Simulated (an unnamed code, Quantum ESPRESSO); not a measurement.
# MgCd (Pm-3m): zone-centre phonons

Wanted: the vibrations of MgCd (Pm-3m) at Γ, by two programs.

Method: DFT PBEsol, scalar-relativistic, plane waves, PseudoDojo norm-conserving pseudopotentials, in Quantum ESPRESSO 7.5.

### 1. Starting point

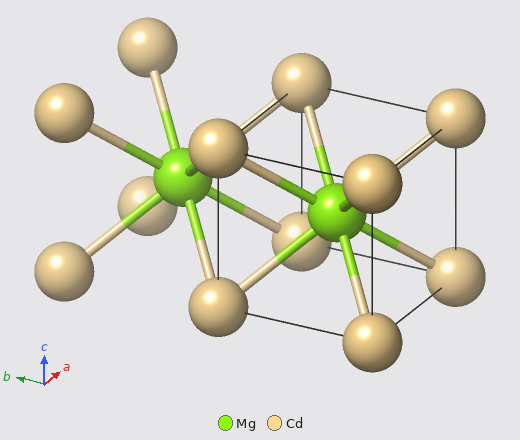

The starting structure, seen from a free direction (magnesium green, cadmium orange). 1×2×1 cells are drawn. Some periodic images of atoms are drawn too.

### 2. A probe with smearing

Before anything dear is run, a loose run with smearing shows whether this is a metal and how far the cell is from rest.

Contents of probe.in:

```
&CONTROL
  calculation = 'scf'
  prefix      = 'x'
  outdir      = './tmp'
  pseudo_dir  = './pseudo'
  tprnfor     = .true.
  tstress     = .true.
  verbosity   = 'high'
/
&SYSTEM
  ibrav       = 0
  nat         = 2
  ntyp        = 2
  ecutwfc     = 102.0
  occupations = 'smearing'
  smearing    = 'gaussian'
  degauss     = 0.01
/
&ELECTRONS
  conv_thr         = 1.0d-07
  mixing_beta      = 0.7
  electron_maxstep = 100
/
ATOMIC_SPECIES
 Mg     24.3050  Mg.upf
 Cd    112.4140  Cd.upf
CELL_PARAMETERS angstrom
     3.473096200    0.000000000    0.000000000
     0.000000000    3.473096200    0.000000000
     0.000000000    0.000000000    3.473096200
ATOMIC_POSITIONS crystal
 Mg     0.500000000   0.500000000   0.500000000
 Cd     0.000000000   0.000000000   0.000000000
K_POINTS automatic
 6 6 6 0 0 0
```

On the command line:

```
OMP_NUM_THREADS=1 mpirun -n 4 pw.x -nk 4 -in probe.in > probe.out
```

Output:

```text
[banners, grids, parts of the stress and lines that vanish by symmetry left out]
Program PWSCF v.7.5
     Message from routine setup:
     using ibrav=0 with symmetry is DISCOURAGED, use correct ibrav instead
[...]
kinetic-energy cutoff     =     102.0000  Ry
     charge density cutoff     =     408.0000  Ry
     scf convergence threshold =      1.0E-07
[...]
Exchange-correlation= PBESOL
                           (   1   4  10   8   0   0   0)
[...]
48 Sym. Ops., with inversion, found
[...]
(     0          1          0      )
                  (     0          0          1      )
[...]
(  0.0000000  1.0000000  0.0000000 )
                  (  0.0000000  0.0000000  1.0000000 )
[...]
(     0         -1          0      )
                  (     0          0          1      )
[...]
(  0.0000000 -1.0000000  0.0000000 )
[...]
(     0          0          1      )
                  (     1          0          0      )
[...]
( -1.0000000  0.0000000  0.0000000 )
                  (  0.0000000  1.0000000  0.0000000 )
[...]
number of k points=    20  Gaussian smearing, width (Ry)=  0.0100
[...]
End of self-consistent calculation
[...]
the Fermi energy is    10.8140 ev
!    total energy              =    -469.04257715 Ry
[...]
convergence has been achieved in   6 iterations
[...]
atom    1 type  1   force =     0.00000000    0.00000000    0.00000000
     atom    2 type  2   force =     0.00000000    0.00000000    0.00000000
[...]
Total force =     0.000000     Total SCF correction =     0.000000
[...]
total   stress  (Ry/bohr**3)                   (kbar)     P=       -7.10
[...]
XML data file, charge density, pseudopotentials, collected wavefunctions

   JOB DONE.
```

Wall time 5.1 s (4 MPI ranks of Arm Neoverse V2, shared host); 20 s of CPU time.

This step gave:

- volume per atom: 20.95 Å³
- pressure: -0.71 GPa
- gap on the k-mesh: 0 eV

No gap opens on this mesh, so smearing is kept; the start stands at -0.71 GPa.

### 3. Relaxation

Frequencies change by per cents with a per cent of volume, so the structure is first brought to rest at this level of theory.

Contents of relax.in:

```
&CONTROL
  calculation   = 'vc-relax'
  prefix        = 'x'
  outdir        = './tmp'
  pseudo_dir    = './pseudo'
  tprnfor       = .true.
  tstress       = .true.
  forc_conv_thr = 2.0d-05
  etot_conv_thr = 1.0d-07
  nstep         = 40
/
&SYSTEM
  ibrav       = 0
  nat         = 2
  ntyp        = 2
  ecutwfc     = 102.0
  occupations = 'smearing'
  smearing    = 'mv'
  degauss     = 0.02
/
&ELECTRONS
  conv_thr         = 1.0d-11
  mixing_beta      = 0.7
  electron_maxstep = 100
/
&IONS
/
&CELL
  press_conv_thr = 0.2
/
ATOMIC_SPECIES
 Mg     24.3050  Mg.upf
 Cd    112.4140  Cd.upf
CELL_PARAMETERS angstrom
     3.473096200    0.000000000    0.000000000
     0.000000000    3.473096200    0.000000000
     0.000000000    0.000000000    3.473096200
ATOMIC_POSITIONS crystal
 Mg     0.500000000   0.500000000   0.500000000
 Cd     0.000000000   0.000000000   0.000000000
K_POINTS automatic
 10 10 10 0 0 0
```

On the command line:

```
OMP_NUM_THREADS=1 mpirun -n 4 pw.x -nk 4 -in relax.in > relax.out
```

Output:

```text
[banners, grids, parts of the stress and lines that vanish by symmetry left out]
[banner, memory and clock lines left out]
Program PWSCF v.7.5

[...]
kinetic-energy cutoff     =     102.0000  Ry
     charge density cutoff     =     408.0000  Ry
     scf convergence threshold =      1.0E-11
[...]
energy convergence thresh.=      1.0E-07
     force convergence thresh. =      2.0E-05
     press convergence thresh. =      2.0E-01
     Exchange-correlation= PBESOL
                           (   1   4  10   8   0   0   0)
[...]
48 Sym. Ops., with inversion, found
[...]
number of k points=    56  Marzari-Vanderbilt smearing, width (Ry)=  0.0200
[...]
End of self-consistent calculation
[...]
the Fermi energy is    10.8521 ev
!    total energy              =    -469.04108016 Ry
[...]
convergence has been achieved in   9 iterations
[...]
atom    1 type  1   force =     0.00000000    0.00000000    0.00000000
     atom    2 type  2   force =     0.00000000    0.00000000    0.00000000
     Total force =     0.000000     Total SCF correction =     0.000000
[...]
total   stress  (Ry/bohr**3)                   (kbar)     P=       -7.79
[...]
number of bfgs steps    =   0
[...]
CELL_PARAMETERS (angstrom)
[...]
ATOMIC_POSITIONS (crystal)
Mg               0.5000000000        0.5000000000        0.5000000000
Cd               0.0000000000        0.0000000000        0.0000000000
[...]
New effective cutoffs (rho, wfc):  408.92  102.27
[...]
End of self-consistent calculation
[...]
the Fermi energy is    10.9100 ev
!    total energy              =    -469.04113242 Ry
[...]
convergence has been achieved in   5 iterations
[...]
atom    1 type  1   force =     0.00000000    0.00000000    0.00000000
     atom    2 type  2   force =     0.00000000    0.00000000    0.00000000
     Total force =     0.000000     Total SCF correction =     0.000000
[...]
total   stress  (Ry/bohr**3)                   (kbar)     P=       -5.90
[...]
number of bfgs steps    =   1
[...]
CELL_PARAMETERS (angstrom)
[...]
ATOMIC_POSITIONS (crystal)
Mg               0.5000000000        0.5000000000        0.5000000000
Cd               0.0000000000        0.0000000000        0.0000000000
[...]
New effective cutoffs (rho, wfc):  410.55  102.67
[...]
End of self-consistent calculation
[...]
the Fermi energy is    10.9974 ev
!    total energy              =    -469.04118333 Ry
[...]
convergence has been achieved in   6 iterations
[...]
atom    1 type  1   force =     0.00000000    0.00000000    0.00000000
     atom    2 type  2   force =     0.00000000    0.00000000    0.00000000
     Total force =     0.000000     Total SCF correction =     0.000000
[...]
total   stress  (Ry/bohr**3)                   (kbar)     P=       -3.01
[...]
number of bfgs steps    =   2
[...]
CELL_PARAMETERS (angstrom)
[...]
ATOMIC_POSITIONS (crystal)
[...]
New effective cutoffs (rho, wfc):  412.25  103.10
[...]
End of self-consistent calculation
[...]
the Fermi energy is    11.0885 ev
!    total energy              =    -469.04120065 Ry
[...]
convergence has been achieved in   6 iterations
[...]
atom    1 type  1   force =     0.00000000    0.00000000    0.00000000
     atom    2 type  2   force =     0.00000000    0.00000000    0.00000000
     Total force =     0.000000     Total SCF correction =     0.000000
[...]
total   stress  (Ry/bohr**3)                   (kbar)     P=        0.07
[...]
number of bfgs steps    =   3
[...]
CELL_PARAMETERS (angstrom)
[...]
ATOMIC_POSITIONS (crystal)
[...]
New effective cutoffs (rho, wfc):  412.21  103.09
[...]
End of self-consistent calculation
[...]
the Fermi energy is    11.0863 ev
!    total energy              =    -469.04120066 Ry
[...]
convergence has been achieved in   5 iterations
[...]
atom    1 type  1   force =     0.00000000    0.00000000    0.00000000
     atom    2 type  2   force =     0.00000000    0.00000000    0.00000000
     Total force =     0.000000     Total SCF correction =     0.000000
[...]
total   stress  (Ry/bohr**3)                   (kbar)     P=       -0.00
[...]
bfgs converged in   5 scf cycles and   4 bfgs steps
[...]
End of BFGS Geometry Optimization
     Final enthalpy           =    -469.0412006619 Ry
     File ./tmp/x.bfgs deleted, as requested
[...]
CELL_PARAMETERS (angstrom)
[...]
ATOMIC_POSITIONS (crystal)
Mg               0.5000000000        0.5000000000        0.5000000000
Cd               0.0000000000        0.0000000000        0.0000000000
[...]
Final scf calculation at the relaxed structure.
[...]
kinetic-energy cutoff     =     102.0000  Ry
     charge density cutoff     =     408.0000  Ry
     scf convergence threshold =      1.0E-13
[...]
press convergence thresh. =      2.0E-01
     Exchange-correlation= PBESOL
                           (   1   4  10   8   0   0   0)
[...]
48 Sym. Ops., with inversion, found
[...]
number of k points=    56  Marzari-Vanderbilt smearing, width (Ry)=  0.0200
[...]
c_bands:  1 eigenvalues not converged
     c_bands:  1 eigenvalues not converged
[...]
End of self-consistent calculation
[...]
the Fermi energy is    11.0863 ev
!    total energy              =    -469.04118727 Ry
[...]
convergence has been achieved in  11 iterations
[...]
atom    1 type  1   force =     0.00000000    0.00000000    0.00000000
     atom    2 type  2   force =     0.00000000    0.00000000    0.00000000
     Total force =     0.000000     Total SCF correction =     0.000000
[...]
total   stress  (Ry/bohr**3)                   (kbar)     P=       -0.17
[...]
XML data file, charge density, pseudopotentials, collected wavefunctions
```

Elapsed: 74 s, on 4 MPI ranks.

Step by step:

```csv
step,energy less that of the first step (eV),largest force (eV/Å),pressure (GPa),volume (Å³)
1,0.0000,0.0000,-0.78,41.89
2,-0.0007,0.0000,-0.59,41.73
3,-0.0014,0.0000,-0.30,41.48
4,-0.0016,0.0000,0.01,41.22
5,-0.0016,0.0000,0.00,41.23
6,-0.0015,0.0000,-0.02,41.23
```

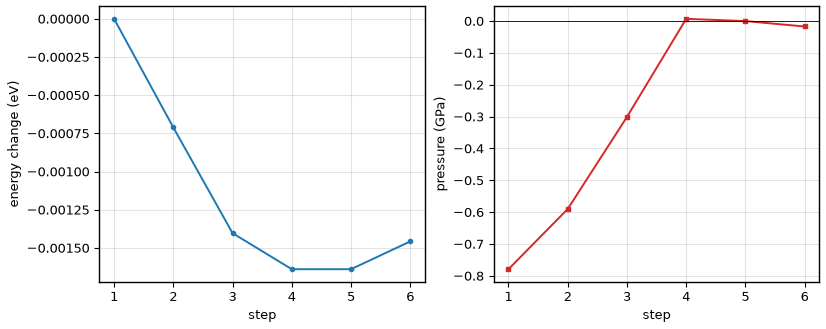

Energy and pressure along the relaxation.

```csv
"conventional cell, symmetrised",before,after,change
a (Å),3.473,3.455,-0.5 %
b (Å),3.473,3.455,-0.5 %
c (Å),3.473,3.455,-0.5 %
volume (Å³/atom),20.95,20.61,-1.6 %
```

Final coordinates:

```
Mg Cd
1.0
     3.45465    0.00000    0.00000
     0.00000    3.45465    0.00000
     0.00000    0.00000    3.45465
Mg Cd
1 1
Direct
  0.50000 0.50000 0.50000
  0.00000 0.00000 0.00000
```

The last row of the table of steps is pw.x's closing run on a basis chosen anew for the final cell, so its energy can jump.

Numbers from this step:

| Item | Value |
| --- | --- |
| volume per atom | 20.61 Å³ |
| pressure | -0.017 GPa |

The volume changes by -1.6 % from the cell with which this run began.

### 4. Self-consistent run for the response

The response is built on this ground state, so it is converged far tighter than an energy would need. Smearing stays on, as the first look found no gap above 0.3 eV.

Contents of scf.in:

```
&CONTROL
  calculation = 'scf'
  prefix      = 'x'
  outdir      = './tmp'
  pseudo_dir  = './pseudo'
  tprnfor     = .true.
  tstress     = .true.
/
&SYSTEM
  ibrav       = 0
  nat         = 2
  ntyp        = 2
  ecutwfc     = 102.0
  occupations = 'smearing'
  smearing    = 'mv'
  degauss     = 0.02
/
&ELECTRONS
  conv_thr         = 1.0d-12
  mixing_beta      = 0.7
  electron_maxstep = 100
/
ATOMIC_SPECIES
 Mg     24.3050  Mg.upf
 Cd    112.4140  Cd.upf
CELL_PARAMETERS angstrom
     3.454648048    0.000000000    0.000000000
     0.000000000    3.454648048    0.000000000
     0.000000000    0.000000000    3.454648048
ATOMIC_POSITIONS crystal
 Mg     0.500000000   0.500000000   0.500000000
 Cd     0.000000000   0.000000000   0.000000000
K_POINTS automatic
 10 10 10 0 0 0
```

On the command line:

```
OMP_NUM_THREADS=1 mpirun -n 4 pw.x -nk 4 -in scf.in > scf.out
```

Output:

```text
[banners, grids, parts of the stress and lines that vanish by symmetry left out]
[banner, memory and clock lines left out]
Program PWSCF v.7.5

[...]
kinetic-energy cutoff     =     102.0000  Ry
     charge density cutoff     =     408.0000  Ry
     scf convergence threshold =      1.0E-12
[...]
Exchange-correlation= PBESOL
                           (   1   4  10   8   0   0   0)
[...]
48 Sym. Ops., with inversion, found
[...]
number of k points=    56  Marzari-Vanderbilt smearing, width (Ry)=  0.0200
[...]
End of self-consistent calculation
[...]
the Fermi energy is    11.0863 ev
!    total energy              =    -469.04118727 Ry
[...]
convergence has been achieved in  10 iterations
[...]
atom    1 type  1   force =     0.00000000    0.00000000    0.00000000
     atom    2 type  2   force =     0.00000000    0.00000000    0.00000000
     Total force =     0.000000     Total SCF correction =     0.000000
[...]
total   stress  (Ry/bohr**3)                   (kbar)     P=       -0.17
[...]
XML data file, charge density, pseudopotentials, collected wavefunctions
```

Run time: 18 s. Hardware: 4 MPI ranks.

The cell stands at -0.017 GPa, close enough for phonons.

### 5. Linear response at Γ

At q = 0 one unit cell holds all displacements; symmetry groups them into irreducible representations that are solved one by one. With smeared occupations no response to a homogeneous field can be asked.

Contents of ph.in:

```
phonons
&INPUTPH
  prefix       = 'x'
  outdir       = './tmp'
  fildyn       = 'g.dyn'
  tr2_ph       = 1.0d-18
  alpha_mix(1) = 0.4
  nmix_ph      = 8
/
0.000000000000 0.000000000000 0.000000000000
```

On the command line:

```
OMP_NUM_THREADS=1 mpirun -n 4 ph.x -nk 4 -in ph.in > ph.out
```

Output:

```text
[banners, grids, parts of the stress and lines that vanish by symmetry left out]
[banner, memory and clock lines left out]
Program PHONON v.7.5

     ./tmp/x.save/

     IMPORTANT: XC functional enforced from input :
     Exchange-correlation= PBESOL
                           (   1   4  10   8   0   0   0)
     Any further DFT definition will be discarded
     Please, verify this is what you really want

     G-vector sticks info

     Reading collected, re-writing distributed wavefunctions in ./tmp/

     Number and degeneracy of irreps per q-point
       N         xq(1)         xq(2)         xq(3)   N irreps
       1   0.000000000   0.000000000   0.000000000       2
        3   3

     Calculation of q =    0.0000000   0.0000000   0.0000000

     phonons

     bravais-lattice index     =            0
     lattice parameter (alat)  =       6.5283  a.u.
     unit-cell volume          =     278.2326 (a.u.)^3
     number of atoms/cell      =            2
     number of atomic types    =            2
     kinetic-energy cut-off    =     102.0000  Ry
     charge density cut-off    =     408.0000  Ry
     convergence threshold     =      1.0E-18
     beta                      =       0.4000
     number of iterations used =            8
     Exchange-correlation= PBESOL
                           (   1   4  10   8   0   0   0)

     celldm(1)=    6.52834  celldm(2)=    0.00000  celldm(3)=    0.00000
     celldm(4)=    0.00000  celldm(5)=    0.00000  celldm(6)=    0.00000

     crystal axes: (cart. coord. in units of alat)
               a(1) = (  1.0000  0.0000  0.0000 )
               a(2) = (  0.0000  1.0000  0.0000 )
               a(3) = (  0.0000  0.0000  1.0000 )

     reciprocal axes: (cart. coord. in units 2 pi/alat)
               b(1) = (  1.0000  0.0000  0.0000 )
               b(2) = (  0.0000  1.0000  0.0000 )
               b(3) = (  0.0000  0.0000  1.0000 )

     Atoms inside the unit cell:

     Cartesian axes

     site n.  atom      mass           positions (alat units)
        1  Mg     24.3050   tau(    1) = (    0.50000    0.50000    0.50000  )
        2  Cd    112.4140   tau(    2) = (    0.00000    0.00000    0.00000  )

     Computing dynamical matrix for
                    q = (   0.0000000   0.0000000   0.0000000 )

     49 Sym.Ops. (with q -> -q+G )

     G cutoff =  440.4593  (  38641 G-vectors)     FFT grid: ( 45, 45, 45)

     number of k points=    56  Marzari-Vanderbilt smearing, width (Ry)=  0.0200
                       cart. coord. in units 2pi/alat
        k(    1) = (   0.0000000   0.0000000   0.0000000), wk =   0.0020000
        k(    2) = (   0.0000000   0.0000000   0.1000000), wk =   0.0120000
        k(    3) = (   0.0000000   0.0000000   0.2000000), wk =   0.0120000
        [... further k-points left out ...]

     PseudoPot. # 1 for Mg read from file:
     ./pseudo/Mg.upf
     Pseudo is Norm-conserving, Zval = 10.0
     Using radial grid of 1510 points,  4 beta functions with:
                l(1) =   0
                l(2) =   0
                l(3) =   1
                l(4) =   1

     PseudoPot. # 2 for Cd read from file:
     ./pseudo/Cd.upf
     Pseudo is Norm-conserving + core correction, Zval = 20.0
     Using radial grid of 1368 points,  6 beta functions with:
                l(1) =   0
                l(2) =   0
                l(3) =   1
                l(4) =   1
                l(5) =   2
                l(6) =   2

     Mode symmetry, O_h (m-3m)  point group:

     Atomic displacements:
     There are    2 irreducible representations

     Representation     1      3 modes -  To be done

     Representation     2      3 modes -  To be done

     Alpha used in Ewald sum =   2.8000

     Representation #   1 modes #   1   2   3

     Self-consistent Calculation
      iter #   1   av.it.:   8.7
      thresh= 1.000E-02 alpha_mix =  0.400 |ddv_scf|^2 =  8.631E-06
      iter #   2   av.it.:  12.3
      thresh= 2.938E-04 alpha_mix =  0.400 |ddv_scf|^2 =  2.213E-07
      iter #   3   av.it.:  12.5
      thresh= 4.704E-05 alpha_mix =  0.400 |ddv_scf|^2 =  1.082E-08
      iter #   4   av.it.:  13.1
      thresh= 1.040E-05 alpha_mix =  0.400 |ddv_scf|^2 =  1.564E-10
      iter #   5   av.it.:  13.5
      thresh= 1.251E-06 alpha_mix =  0.400 |ddv_scf|^2 =  4.015E-12
      iter #   6   av.it.:  13.3
      thresh= 2.004E-07 alpha_mix =  0.400 |ddv_scf|^2 =  3.384E-13
      iter #   7   av.it.:  14.0
      thresh= 5.817E-08 alpha_mix =  0.400 |ddv_scf|^2 =  2.536E-15
      iter #   8   av.it.:  13.8
      thresh= 5.036E-09 alpha_mix =  0.400 |ddv_scf|^2 =  7.627E-17
      iter #   9   av.it.:  13.5
      thresh= 8.733E-10 alpha_mix =  0.400 |ddv_scf|^2 =  7.702E-18
      iter #  10   av.it.:  13.6
      thresh= 2.775E-10 alpha_mix =  0.400 |ddv_scf|^2 =  2.494E-20

     End of self-consistent calculation

     Convergence has been achieved

     Representation #   2 modes #   4   5   6

     Self-consistent Calculation
      iter #   1   av.it.:   6.7
      thresh= 1.000E-02 alpha_mix =  0.400 |ddv_scf|^2 =  1.640E-06
      iter #   2   av.it.:  11.6
      thresh= 1.280E-04 alpha_mix =  0.400 |ddv_scf|^2 =  2.314E-07
      iter #   3   av.it.:  11.7
      thresh= 4.811E-05 alpha_mix =  0.400 |ddv_scf|^2 =  7.101E-09
      iter #   4   av.it.:  12.8
      thresh= 8.427E-06 alpha_mix =  0.400 |ddv_scf|^2 =  3.409E-10
      iter #   5   av.it.:  13.0
      thresh= 1.846E-06 alpha_mix =  0.400 |ddv_scf|^2 =  6.635E-12
      iter #   6   av.it.:  12.9
      thresh= 2.576E-07 alpha_mix =  0.400 |ddv_scf|^2 =  6.492E-13
      iter #   7   av.it.:  13.4
      thresh= 8.057E-08 alpha_mix =  0.400 |ddv_scf|^2 =  9.095E-15
      iter #   8   av.it.:  14.0
      thresh= 9.537E-09 alpha_mix =  0.400 |ddv_scf|^2 =  3.861E-17
      iter #   9   av.it.:  12.4
      thresh= 6.214E-10 alpha_mix =  0.400 |ddv_scf|^2 =  9.735E-18
      iter #  10   av.it.:  13.0
      thresh= 3.120E-10 alpha_mix =  0.400 |ddv_scf|^2 =  3.739E-20

     End of self-consistent calculation

     Convergence has been achieved

     Number of q in the star =    1
     List of q in the star:
          1   0.000000000   0.000000000   0.000000000

     Diagonalizing the dynamical matrix

     q = (    0.000000000   0.000000000   0.000000000 )

 **************************************************************************
     freq (    1) =      -0.840986 [THz] =     -28.052282 [cm-1]
     freq (    2) =      -0.840986 [THz] =     -28.052282 [cm-1]
     freq (    3) =      -0.840986 [THz] =     -28.052282 [cm-1]
     freq (    4) =       5.367609 [THz] =     179.044160 [cm-1]
     freq (    5) =       5.367609 [THz] =     179.044160 [cm-1]
     freq (    6) =       5.367609 [THz] =     179.044160 [cm-1]
 **************************************************************************

     Mode symmetry, O_h (m-3m)  point group:

     freq (   1-   3) =        -28.1  [cm-1]   --> T_1u G_15  G_4- I
     freq (   4-   6) =        179.0  [cm-1]   --> T_1u G_15  G_4- I
```

It took 5.4 min on 4 MPI ranks; 21 min of CPU time.

Numbers from this step:

```yaml
largest_acoustic_frequency_at_the_zone_centre_before_the_sum_rule: -28.05 cm⁻¹
highest_optical_zone_centre_mode_no_lo_to_term: 179.0 cm⁻¹
lowest_optical_zone_centre_mode: 179.0 cm⁻¹
```

The acoustic modes at Γ come out as far as 28.1 cm⁻¹ from zero, where they should vanish, a sizeable error of basis and grid or of the response kernel of this functional.

(Part 1 of 2 ends here.)

[Host names and launcher messages were left out of these logs when they were recorded.]

[Logs are printed without paths, hosts, clocks, repeated set-up lines and the standing remarks that a program may print on its own settings, such as how far it seeks lower states.]

[Hosts, paths, dates, database ids (printed as entryN), source tags and the programs' standing remarks are cut or masked in the printed files.]
